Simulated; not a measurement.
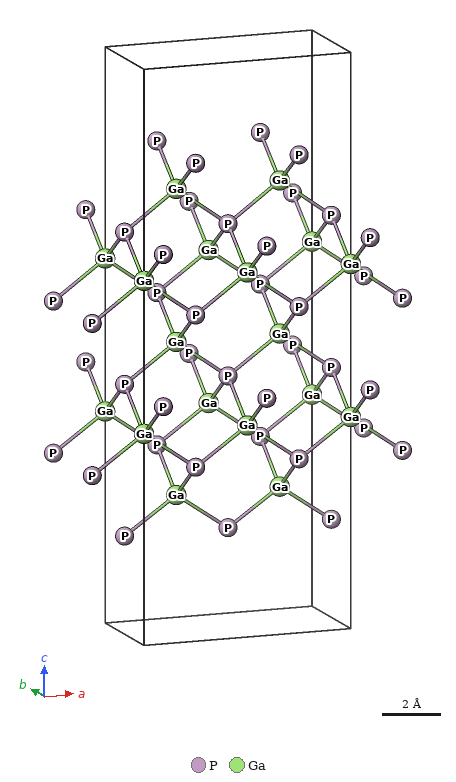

Figure 1. The structure as given in the input (ball-and-stick view of the 2 × 1 repeat of the cell, with the vacuum cut short, seen slightly off an axis; bonded neighbours outside the cell are drawn too).

**Ga₅P₆: single-point calculation (part 1 of 3)**

System: Ga₅P₆ (slab, 11 atoms in the cell).
Method: DFT, PBEsol, plane waves, PAW, spin-polarised.

The structure derives from an entry of the Crystallography Open Database.

## Input
```yaml
crystal:
  lattice:
    - [3.8455650224, 0.0, 0.0]
    - [0.0, 3.8455650224, 0.0]
    - [0.0, 0.0, 28.5961255242]
  atoms:
    - { symbol: P, position: [0.0, 0.5, 0.2631500919], spin: 0.2 }
    - { symbol: Ga, position: [0.5, 0.5, 0.3091020111], spin: 0.2 }
    - { symbol: P, position: [0.5, 0.0, 0.3577589657], spin: 0.2 }
    - { symbol: Ga, position: [0.0, 0.0, 0.4045952597], spin: 0.2 }
    - { symbol: P, position: [0.0, 0.5, 0.4524315886], spin: 0.2 }
    - { symbol: Ga, position: [0.5, 0.5, 0.5000000074], spin: 0.2 }
    - { symbol: P, position: [0.5, 0.0, 0.5475684197], spin: 0.2 }
    - { symbol: Ga, position: [0.0, 0.0, 0.5954047327], spin: 0.2 }
    - { symbol: P, position: [0.0, 0.5, 0.6422409877], spin: 0.2 }
    - { symbol: Ga, position: [0.5, 0.5, 0.6908980225], spin: 0.2 }
    - { symbol: P, position: [0.5, 0.0, 0.7368499131], spin: 0.2 }
basis:
  ecutwfc: 420
kpoints:
  mp_grid: { grid: [7, 7, 1] }
hamiltonian:
  xc: pbesol
scf:
  occupations: { method: gaussian, width: 0.001 }
output:
  forces: true
  eigenvalues: true
efield:
  axis: 3
  dipole_correction: true
  ramp_width: 0.04
magnetization:
  spin_polarized: true
```

Run on 1 thread of Arm Neoverse V1, 24 GiB of memory available, shared host.

Launched with:
```bash
dft run input.yaml --threads 1 --pin off --max-ram 2560MiB --backend cpu --events-out ev --progress --plain --runs-dir out
```

## Output
```
Engine: dft, aarch64-unknown-linux-gnu
Pseudopotentials: kind: paw
Pseudopotential: P, paw, valence charge 5, recommended cutoff 420 eV (normal), P.paw
Pseudopotential: Ga, paw, valence charge 13, recommended cutoff 420 eV (normal), Ga.paw
Functional definition: PBEsol
  exchange = pbesol_x
  correlation = pbesol_c
Crystal: 11 atoms, lattice volume = 422.890 Å³
Basis set: ecut = 420 eV, 8351 PW (Γ), exchange–correlation on 54×54×384 points (8 copies of the dense FFT grid, shifted against one another)
Bands: 60, of which v1, the nominal top of the filled ones, is band 48 counted from 1 (47 counted from 0)
Symmetry: 4 space group operations
k-points: 16 of 49
Non-local potential: P, projectors of the file, l = 0: 2, l = 1: 2, l = 2: 2
Non-local potential: Ga, projectors of the file, l = 0: 2, l = 1: 2, l = 2: 3, l = 3: 1
PAW form: soft (Blöchl's): semilocal exchange-correlation on the pseudo side does not see the compensation charge
PAW frozen core: P, regenerated for the run's functional, and the local potential with it (the file was generated under x = pbe(κ = 0.804, μ = 0.2195149727645171), c = pbe(β = 0.06672455060314922))
PAW frozen core: Ga, regenerated for the run's functional, and the local potential with it (the file was generated under x = pbe(κ = 0.804, μ = 0.2195149727645171), c = pbe(β = 0.06672455060314922))
PAW one-centre angular grid: P, 110 points (default); XC on 64 Gauss nodes
PAW one-centre angular grid: Ga, 590 points (default); XC on 64 Gauss nodes
Initial density: superposition of atomic densities (neutral atoms: chi_scale 0, normalization atom)
Starting moments: Σ|m| = 2.2 μB on 11 of 11 sites
Initial wavefunctions: pseudopotential atomic-orbital guess
Functional: x = pbesol(κ = 0.804, μ = 0.12345679012345678), c = pbesol(β = 0.046)
```
